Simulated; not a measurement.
# MnF₃: which moments are parallel?

MnF₃ (space group Pbam, No. 55). Collinear spins, LDA+U. Arrows show the moments; their direction in space is only a way to draw them. Other atoms are drawn small. Thin lines mark a cell that repeats in the calculation.

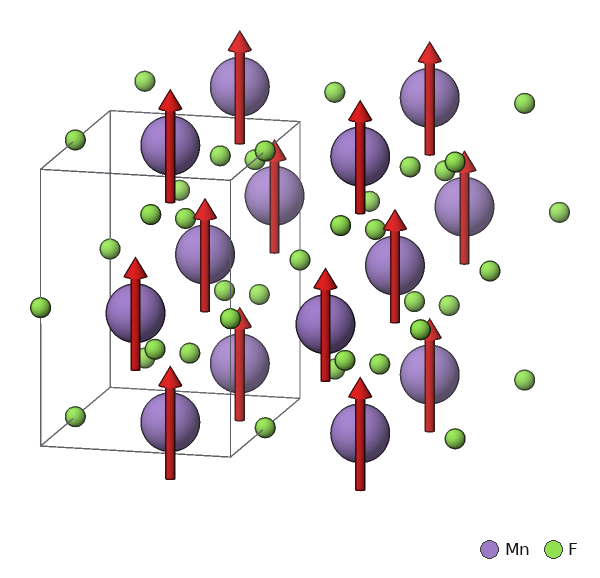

The Mn atoms carry 3.31 μB each, as the program attributes them to the atoms. All Mn moments point the same way: the order is ferromagnetic. One run doesn't tell whether another order has a lower energy.

Measured cost: 22 s on 4 threads of Arm Neoverse V1, shared host (SCF, LDA+U, spin-polarised, MnF3, 8 atoms, k-mesh 6×6×8, cutoff 420 eV).
